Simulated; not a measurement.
**V_Zn in ZnSe (F-43m): charge-transition levels and formation energies**

Wanted: the transition levels of a vacancy in ZnSe (F-43m), from a cell of 54 host atoms with 1 Zn taken out.

Calculated with an electronic-structure code; place-levels on r2SCAN runs: charge-transition levels and formation energies with image-charge correction and potential alignment at the atomic sites; PAW set soft_1.

### Step 1. Starting point

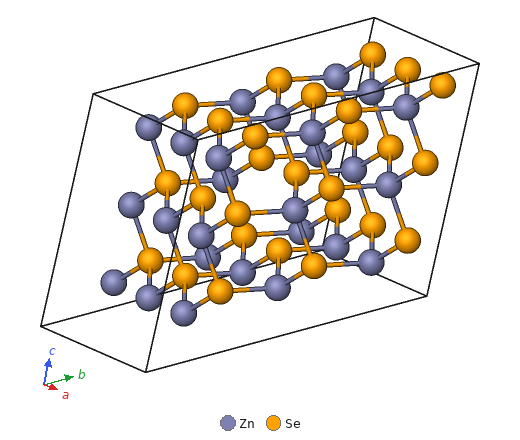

The cell as given, slightly off an axis (zinc blue, selenium orange).

The cell holds 53 atoms: 26 Zn and 27 Se. Its edges and angles: a = 12.017 Å, b = 12.017 Å, c = 12.017 Å, α = 60.0°, β = 60.0°, γ = 60.0°. It derives from ZnSe (space group F-43m). Nearest the centre at fractional (0.333, 0.667, 0.667): Se30 at 2.45 Å, Se34 at 2.45 Å, Se35 at 2.45 Å, Se18 at 2.45 Å, Zn50 at 4.01 Å, Zn46 at 4.01 Å, Zn52 at 4.01 Å, Zn29 at 4.01 Å.

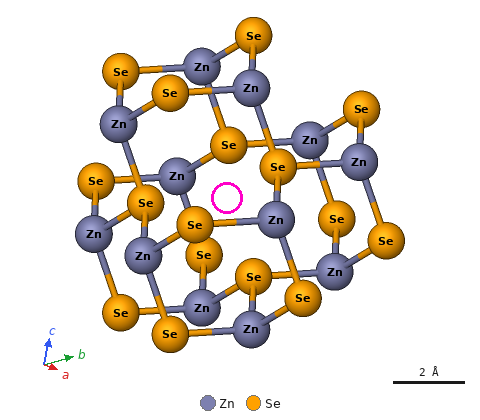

The atoms within 5 Å of the centre. A ring marks the centre wherever it is empty.

Screening for the image-charge correction: ε∞ = 7.48, ε0 = 10.54, computed on the host (DFPT, PBEsol, on the r2SCAN cell), and a cell off the functional's own equilibrium shifts the ionic part.

The cell's shortest repeat is 12.0 Å.

### Step 2. Charge states

Levels follow from differences of total energies between charge states, each relaxed by itself.

Each atom starts 0.05 Å or so off its site in a random direction: a symmetric start keeps its symmetry, and would miss off-centre moves and Jahn–Teller distortions. Forces are taken at one point at (¼, ¼, ¼). The cell holds 2 electrons more than the neutral one, with a uniform background that keeps it neutral on the whole.

The sampling was tested on the host first: at the k-points planned (1x1x1 shifted 0.25 0.25 0.25) its energy lies 0.060 eV an atom from the dense-mesh value, so the final energies take a denser sampling.

One state's input; the others differ in charge, spin, start and seed, and in occupations where the table says so.

The input, qm2.relax/input.yaml:

```yaml
crystal:
  lattice:
    - [0.0, 8.4973275, 8.4973275]
    - [8.4973275, 0.0, 8.4973275]
    - [8.4973275, 8.4973275, 0.0]
  atoms:
    - { symbol: Zn, position: [0.0, 0.0, 0.0] }
    - { symbol: Se, position: [0.08333333, 0.08333333, 0.08333333] }
[... 2 atom lines left out ...]
    - { symbol: Zn, position: [0.0, 0.0, 0.66666667] }
[... 6 atom lines left out ...]
    - { symbol: Se, position: [0.08333333, 0.41666667, 0.75] }
    - { symbol: Zn, position: [0.0, 0.66666667, 0.0] }
[... 3 atom lines left out ...]
    - { symbol: Zn, position: [0.0, 0.66666667, 0.66666667] }
    - { symbol: Se, position: [0.08333333, 0.75, 0.75] }
[... 2 atom lines left out ...]
    - { symbol: Zn, position: [0.33333333, 0.0, 0.33333333] }
[... 1 atom line left out ...]
    - { symbol: Zn, position: [0.33333333, 0.0, 0.66666667] }
[... 1 atom line left out ...]
    - { symbol: Zn, position: [0.33333333, 0.33333333, 0.0] }
[... 2 atom lines left out ...]
    - { symbol: Se, position: [0.41666667, 0.41666667, 0.41666667] }
    - { symbol: Zn, position: [0.33333333, 0.33333333, 0.66666667] }
    - { symbol: Se, position: [0.41666667, 0.41666667, 0.75] }
    - { symbol: Zn, position: [0.33333333, 0.66666667, 0.0] }
[... 1 atom line left out ...]
    - { symbol: Zn, position: [0.33333333, 0.66666667, 0.33333333] }
    - { symbol: Se, position: [0.41666667, 0.75, 0.41666667] }
    - { symbol: Se, position: [0.41666667, 0.75, 0.75] }
[... 9 atom lines left out ...]
    - { symbol: Se, position: [0.75, 0.41666667, 0.41666667] }
    - { symbol: Zn, position: [0.66666667, 0.33333333, 0.66666667] }
    - { symbol: Se, position: [0.75, 0.41666667, 0.75] }
[... 2 atom lines left out ...]
    - { symbol: Zn, position: [0.66666667, 0.66666667, 0.33333333] }
[... 1 atom line left out ...]
    - { symbol: Zn, position: [0.66666667, 0.66666667, 0.66666667] }
    - { symbol: Se, position: [0.75, 0.75, 0.75] }
  host:
    repeats: [3, 3, 3]
    atoms:
      - { symbol: Zn, position: [0.0, 0.0, 0.0] }
      - { symbol: Se, position: [0.25, 0.25, 0.25] }
total_charge: -2
basis:
  ecutwfc: 500
  xc_grid: 2
hamiltonian:
  xc: r2scan
  pseudopotentials: { kind: paw, paw: { folder: soft_1 } }
kpoints:
  mp_grid: { grid: [1, 1, 1], shift: [0.25, 0.25, 0.25] }
scf:
  occupations: { method: fixed }
  max_iter: 100
output:
  forces: true
  charged_corrections:
    epsilon: 7.48
    static_epsilon: 10.54
    defect_position: [0.333333, 0.666667, 0.666667]
relax:
  f_tol: 0.02
  max_steps: 80
  random_displacement: { amplitude: 0.05, seed: 4557 }
checkpoint:
  write: "../qm2.relax.run"
  compress: false
  write_wavefunctions: true
  write_every: 100000
```

Launch:

```sh
$ dft run input.yaml --threads 6 --pin off --max-ram 37683MiB --backend cuda --events-out ev --progress --plain --runs-dir out
```

Defect states can disperse in a cell of this size, so the energy is taken again at a 2×2×2 shifted mesh, on the relaxed structure.

The run of this state that the levels use, under r2SCAN:

The input, qm2.point/input.yaml:

```yaml
crystal:
  checkpoint: "../qm2.relax.run"
  host: checkpoint
total_charge: -2
basis:
  ecutwfc: 500
  xc_grid: 2
hamiltonian:
  xc: r2scan
  pseudopotentials: { kind: paw, paw: { folder: soft_1 } }
kpoints:
  mp_grid: { grid: [2, 2, 2], shift: [0.5, 0.5, 0.5] }
scf:
  occupations: { method: fermi_dirac, width: 0.01 }
  max_iter: 100
output:
  forces: true
  eigenvalues: true
  charged_corrections:
    epsilon: 7.48
    static_epsilon: 10.54
    defect_position: [0.333333, 0.666667, 0.666667]
  eigenstates: { localisation: true }
  populations: true
checkpoint:
  read: "../qm2.relax.run"
  write: "../qm2.point.run"
  compress: false
  write_wavefunctions: false
  write_every: 100000
```

Relaxations under r2SCAN at one point at (¼, ¼, ¼); times on 1 × NVIDIA H100 80GB HBM3 with 6 threads of AMD EPYC 7R13 (Zen 3), shared host:

```csv
charge,moment (μB),occupations,outcome,steps,largest displacement against the far atoms (Å),time
−2,0,fixed,converged,5,0.18,11 s
−1,1,fixed,not converged,-,-,16 s
−1,1,fermi-dirac,converged,6,0.21,30 s
0,0,fixed,not converged,-,-,10 s
0,0,fermi-dirac,converged,7,0.23,21 s
0,2,fixed,converged,6,0.24,23 s
+1,1,fixed,converged,9,0.26,33 s
+1,3,fixed,converged,12,0.17,38 s
```

Single points under r2SCAN at a 2×2×2 shifted mesh; times on 1 × NVIDIA H100 80GB HBM3 with 6 threads of AMD EPYC 7R13 (Zen 3), shared host:

```csv
charge,moment (μB),occupations,outcome,time
−2,0,fermi-dirac,converged,15 s
−1,1,fermi-dirac,converged,39 s
0,0,fermi-dirac,converged,13 s
0,2,fermi-dirac,converged,35 s
+1,1,fermi-dirac,converged,34 s
+1,3,fermi-dirac,converged,34 s
```

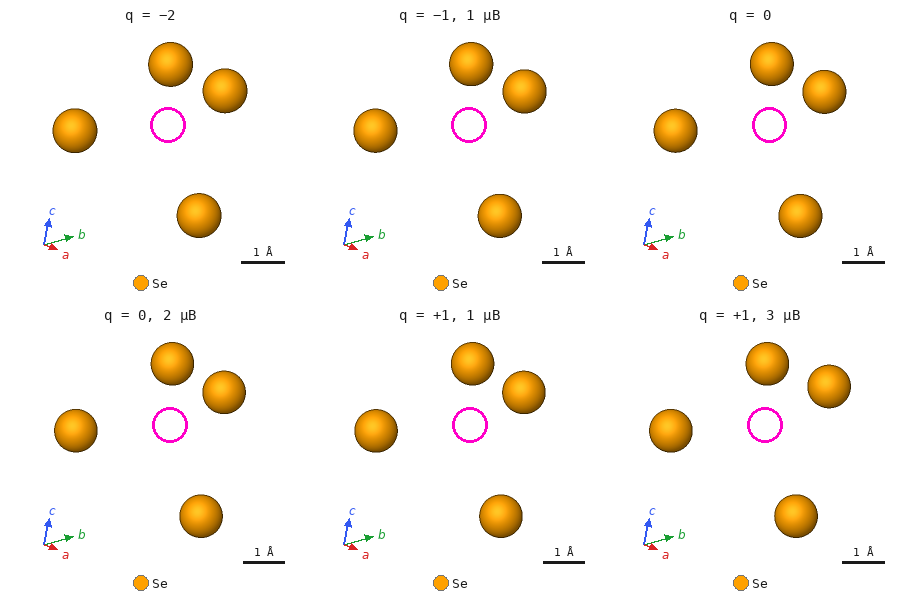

The structures near the centre after relaxation with r2SCAN, by charge. A ring marks the centre wherever it is empty. Bonds to atoms that aren't drawn are left out.

Distances (Å) from the ideal centre to the nearest atoms after relaxation with r2SCAN:

```csv
charge,moment (μB),1.,2.,3.,4.,5.,6.
−2,0,Se 2.26,Se 2.35,Se 2.36,Se 2.36,Zn 3.90,Zn 3.90
−1,1,Se 2.25,Se 2.39,Se 2.40,Se 2.40,Zn 3.90,Zn 3.91
0,0,Se 2.22,Se 2.41,Se 2.41,Se 2.42,Zn 3.90,Zn 3.90
0,2,Se 2.22,Se 2.45,Se 2.45,Se 2.45,Zn 3.91,Zn 3.91
+1,1,Se 2.19,Se 2.45,Se 2.45,Se 2.46,Zn 3.90,Zn 3.90
+1,3,Se 2.44,Se 2.44,Se 2.44,Se 2.61,Zn 3.96,Zn 3.96
```

### Step 3. Placing the levels, r2SCAN

A charged cell interacts with its images and the background, and its potential has another zero than the host's. place-levels removes the first by a point-charge model, screened by the static dielectric constant since the ions have relaxed around the charge, and the second by comparing potentials at atoms far from the defect.

The host is a run of the defect-free crystal in the same cutoffs, grids and k-points, so that basis and sampling errors cancel in part in the differences. The host is run in a cell of 2 atoms on a matching mesh. Its band edges are searched through the zone by a band path, so the gap is smaller than, or equal to, that on the mesh. Chemical potentials are energies per atom of Zn (hcp), run with the same functional and cutoff.

The input, levels.point.yaml:

```yaml
host:
  run: host.point.run
states: [qm2.point.run, qm1_M1.point.run, q0.point.run, q0_M2.point.run, qp1_M1.point.run, qp1_M3.point.run]
geometry_from:
  qm2.point.run: qm2.relax.run
  qm1_M1.point.run: qm1_M1.relax_smeared.run
  q0.point.run: q0.relax_smeared.run
  q0_M2.point.run: q0_M2.relax.run
  qp1_M1.point.run: qp1_M1.relax.run
  qp1_M3.point.run: qp1_M3.relax.run
  host.point.run: host.relax.run
chemical_potentials:
  Zn:
    energy: -3325.676395
    dataset: "<sha256 of the dataset>"
epsilon: 7.48
static_epsilon: 10.54
vertical:
  - { from: qm2.point.run, to: qm2.point_neutral.run }
  - { from: qm1_M1.point.run, to: qm1_M1.point_neutral.run }
  - { from: qp1_M1.point.run, to: qp1_M1.point_neutral.run }
  - { from: qp1_M3.point.run, to: qp1_M3.point_neutral.run }
```

Launch:

```sh
$ dft place-levels levels.point.yaml -- --threads 6 --pin off --max-ram 37683MiB
```

Numbers of over 12 decimals in the logs are rounded to 6 here.

Output:

```text
[... repeated set-up lines and file paths are left out, and long positions are rounded to six places ...]
(+1/0) 0.036 eV beneath the valence edge (-0.178 eV without the band-filling correction), in the valence band
(0/-1) 0.149 eV above the valence edge, 1.714 eV under the conduction edge
(-1/-2) 0.542 eV above the valence edge, 1.320 eV under the conduction edge
formation energy of charge +1: +3.783 eV with the Fermi level at the valence edge
formation energy of charge 0: +3.747 eV with the Fermi level at the valence edge
formation energy of charge -1: +3.896 eV with the Fermi level at the valence edge
formation energy of charge -2: +4.438 eV with the Fermi level at the valence edge
vertical -2 to 0: no energy, since no alignment is typed
  the change from vertical[0].from (qm2.point.run) to vertical[0].to (qm2.point_neutral.run): by its potential at epsilon 7.48 it stands at 0.399 0.731 0.731, with an rms radius of about 4.5 Å (2.6 2.6 2.6 Å across the planes of the cell's vectors); [...]
vertical -1 to 0: no energy, since no alignment is typed
  the change from vertical[1].from (qm1_M1.point.run) to vertical[1].to (qm1_M1.point_neutral.run): by its potential at epsilon 7.48 it stands at 0.417 0.747 0.752, with an rms radius of about 5.1 Å (2.9 3.0 2.9 Å across the planes of the cell's vectors); [...]
vertical +1 to 0: no energy, since no alignment is typed
  the change from vertical[2].from (qp1_M1.point.run) to vertical[2].to (qp1_M1.point_neutral.run): by its spins about the atoms it stands at 0.404 0.736 0.736, with an rms radius of about 3.1 Å (1.7 1.8 1.8 Å across the planes of the cell's vectors); [...]
vertical +1 to 0: no energy, since no alignment is typed
  the change from vertical[3].from (qp1_M3.point.run) to vertical[3].to (qp1_M3.point_neutral.run): by its potential at epsilon 7.48 it stands at 0.391 0.724 0.724, with an rms radius of about 3.2 Å (1.9 1.9 1.9 Å across the planes of the cell's vectors); [...]
  edges by r2scan, gap 1.862 eV; the host is sampled to repeats of 24.03 Å
  the defect's cells are sampled to repeats of 24.03 Å, like sampling
  charge +1: -234425.5743 eV with its correction of -0.211 eV, at epsilon 10.54, aligned at sites: -0.3955 eV, mean over 19 atomic sites at or beyond 6.01 Å from the host's site at [0.3334, 0.6667, 0.6667] by the defect at [0.3333, 0.6667, 0.6667], with [...]
  states[4] (qp1_M1.point.run): levels filled in part (TS 0.005 eV): its energy is of no whole electron's
  charge 0: +0.000 eV for its dipole among its images, +0.000 omitted
  states[2] (q0.point.run): levels filled in part (TS 0.010 eV): its energy is of no whole electron's
  charge -1: -234413.1082 eV with its correction of +0.417 eV, at epsilon 10.54, aligned at sites: -0.2328 eV, mean over 19 atomic sites at or beyond 6.01 Å from the host's site at [0.3334, 0.6667, 0.6667] by the defect at [0.3333, 0.6667, 0.6667], with [...]
  states[1] (qm1_M1.point.run): levels filled in part (TS 0.005 eV): its energy is of no whole electron's
  charge -2: -234406.3183 eV with its correction of +1.076 eV, at epsilon 10.54, aligned at sites: -0.1696 eV, mean over 19 atomic sites at or beyond 6.01 Å from the host's site at [0.3334, 0.6667, 0.6667] by the defect at [0.3333, 0.6667, 0.6667], with [...]
  charge +1: states[5] (qp1_M3.point.run) stands 0.128 eV higher, with a moment of 3.00 μB against 1.00
  states[5] (qp1_M3.point.run): levels filled in part (TS 0.005 eV): its energy is of no whole electron's
  charge 0: states[3] (q0_M2.point.run) stands 0.041 eV higher, with a moment of 2.00 μB against 0.00
  of states[4] (qp1_M1.point.run): it parts from the run at its places by a charge that spreads by about 1.8 Å along one vector (1.7 Å or more is wide), by the spins about the atoms, where the cell does not tell a trapped carrier from a band state. [...]
  of states[2] (q0.point.run): its alignment with the host at atomic sites is doubtful: the mean over the far sites moves by -0.0768 eV from their farther parts to their nearer, more than 0.05 eV. [...]
  of states[1] (qm1_M1.point.run): it parts from the run at its places by a charge that spreads by about 3 Å along one vector (1.7 Å or more is wide), by its potential at epsilon 7.48, taken for that of held ions (one typed too small widens it), where the [...]
  of states[0] (qm2.point.run): it parts from the run at its places by a charge that spreads by about 2.6 Å along one vector (1.7 Å or more is wide), by its potential at epsilon 7.48, taken for that of held ions (one typed too small widens it), where the cell [...]
  of states[5] (qp1_M3.point.run): it parts from the run at its places by a charge that spreads by about 1.9 Å along one vector (1.7 Å or more is wide), by its potential at epsilon 7.48, taken for that of held ions (one typed too small widens it), where the [...]
  of states[3] (q0_M2.point.run): its alignment with the host at atomic sites is doubtful: the mean over the far sites moves by -0.1442 eV from their farther parts to their nearer, more than 0.05 eV. [...]
  of vertical[0].from (qm2.point.run): it parts from the run at its places by a charge that spreads by about 2.6 Å along one vector (1.7 Å or more is wide), by its potential at epsilon 7.48, taken for that of held ions (one typed too small widens it), where [...]
  vertical[0].to (qm2.point_neutral.run): levels filled in part (TS 0.012 eV): its energy is of no whole electron's
  vertical[1].from (qm1_M1.point.run): levels filled in part (TS 0.005 eV): its energy is of no whole electron's
  of vertical[1].from (qm1_M1.point.run): stability_check_not_made; [...]
  vertical[1].to (qm1_M1.point_neutral.run): levels filled in part (TS 0.011 eV): its energy is of no whole electron's
  vertical[2].from (qp1_M1.point.run): levels filled in part (TS 0.005 eV): its energy is of no whole electron's
  of vertical[2].from (qp1_M1.point.run): stability_check_not_made; [...]
  vertical[2].to (qp1_M1.point_neutral.run): levels filled in part (TS 0.010 eV): its energy is of no whole electron's
  vertical[3].from (qp1_M3.point.run): levels filled in part (TS 0.005 eV): its energy is of no whole electron's
  of vertical[3].from (qp1_M3.point.run): its moments are held at its close (magnetization.spin_locking), by a field of 0.095 eV a Bohr magneton, and its energy and levels are of the state that this holds: a run that lets them go can end lower; [...]
  vertical[3].to (qp1_M3.point_neutral.run): levels filled in part (TS 0.018 eV): its energy is of no whole electron's
```

It took 0.57 s on 6 threads of AMD EPYC 7R13 (Zen 3), shared host.

Under r2SCAN the gap is 1.86 eV, (+1/0) -0.04 (outside the gap) (with band filling), (0/−1) 0.15, (−1/−2) 0.54 eV.

Levels between the charges placed, in eV above the valence top:

```csv
,gap (eV),(+1/0),(0/−1),(−1/−2)
r2SCAN,1.86,-0.04,0.15,0.54
```

Corrections by state:

```csv
charge,moment (μB),image terms and alignment (eV),band filling (eV),ε used,"over the lowest of its charge, as the program ranks them, band filling apart (eV)"
+1,1.0,-0.211,-0.142,10.54,0.000
0,0.0,0.000,-,-,0.000
−1,1.0,0.417,-,10.54,0.000
−2,0.0,1.076,-,10.54,0.000
+1,3.0,-0.178,-,10.54,0.128
0,2.0,0.000,-,-,0.041
```

The charged structures listed were also run neutral, and place-levels reads from each pair, by the potential or the spins, how wide the charge is by which they differ; that can be the carrier of either run.

```csv
charge,rms radius (Å),spread where it is widest against the cell (Å),wide from (Å),reading
+1,3.1,1.80,1.70,wide
−1,5.1,2.96,1.70,wide
−2,4.5,2.59,1.70,wide
```

The neutral runs of these pairs need not share the spin of the lowest neutral state, and very wide values only mean spread over the cell.

From the program's caveats on the states, each cut to its opening words:

- charge +1 (1 μB): it parts from the run at its places by a charge that spreads by about 1.8 Å along one vector (1.7 Å or more is wide), by the spins about the atoms, where the [...]
- charge +1 (1 μB): a band-filling correction moves a carrier to the host's band edge, which changes its energy by -0.142 eV
- charge +1 (1 μB): its alignment with the host at atomic sites is doubtful: the mean over the far sites moves by -0.1430 eV from their farther parts to their nearer, more than [...]
- charge +1 (1 μB): the host's ions (past the first shell or, of a walk that freed a part, those that it held) aren't shown at rest: they stand up to 0.135 Å off their sites, 2.42 [...]
- charge +1 (1 μB), −1 (1 μB), +1 (3 μB), 0 (2 μB): flagged: stability check not made
- charge 0: its alignment with the host at atomic sites is doubtful: the mean over the far sites moves by -0.0768 eV from their farther parts to their nearer, more than [...]
- charge −1 (1 μB): it parts from the run at its places by a charge that spreads by about 3 Å along one vector (1.7 Å or more is wide), by its potential at epsilon 7.48, taken for [...]
- charge −2: it parts from the run at its places by a charge that spreads by about 2.6 Å along one vector (1.7 Å or more is wide), by its potential at epsilon 7.48, taken [...]
- charge +1 (3 μB): it parts from the run at its places by a charge that spreads by about 1.9 Å along one vector (1.7 Å or more is wide), by its potential at epsilon 7.48, taken [...]
- charge +1 (3 μB): the host's ions (past the first shell or, of a walk that freed a part, those that it held) aren't shown at rest: they stand up to 0.062 Å off their sites, 0.91 [...]
- charge +1 (3 μB): its moments are held at its close (magnetization.spin_locking), by a field of 0.095 eV a Bohr magneton, and its energy and levels are of the state that this [...]
- charge 0 (2 μB): its alignment with the host at atomic sites is doubtful: the mean over the far sites moves by -0.1442 eV from their farther parts to their nearer, more than [...]
- charge 0 (2 μB): its moments are held at its close (magnetization.spin_locking), by a field of 0.044 eV a Bohr magneton, and its energy and levels are of the state that this [...]

The host's formation energy from the elements is -0.850 eV per atom; it sets how far the chemical potentials can move.

Limit set by the element alone; other compounds of these elements are not counted. Chemical potentials from the elements' reference states: Se 0.00 eV, Zn -1.70 eV. Formation energies (Se-rich), with the Fermi level at the valence top and at the conduction bottom (gap 1.86 eV):

```csv
charge,at valence top (eV),at conduction bottom (eV),correction included (eV)
+1,2.08,3.95,-0.35
0,2.05,2.05,0.00
−1,2.20,0.33,0.42
−2,2.74,-0.99,1.08
```

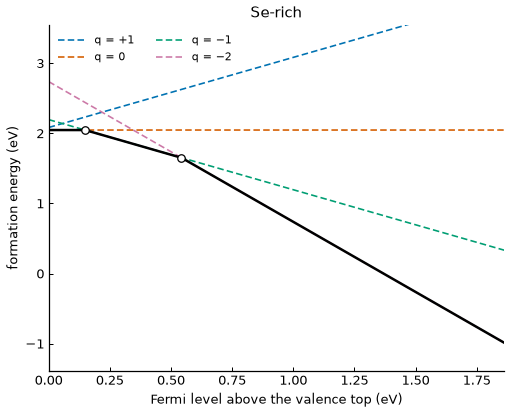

Formation energy against Fermi level; the thick line follows the lowest charge state and circles mark the transition levels.

(Part 1 of 2 ends here.)

[Logs are printed without paths, hosts, clocks, repeated set-up lines and the standing remarks that a program may print on its own settings, such as how far it seeks lower states.]

[Hosts, paths, dates, database ids (printed as entryN), source tags and the programs' standing remarks are cut or masked in the printed files.]

[Where a table of states has a column of steps, it counts the stored structures, which are thinned; the runs took as many ionic steps or more.]

[A defect's name tells the site on which it was built; relaxed atoms can leave that site.]

[For some hosts the program warned that the k-mesh of the response run may be too coarse for force constants and the static dielectric constant; such warnings are not shown here.]
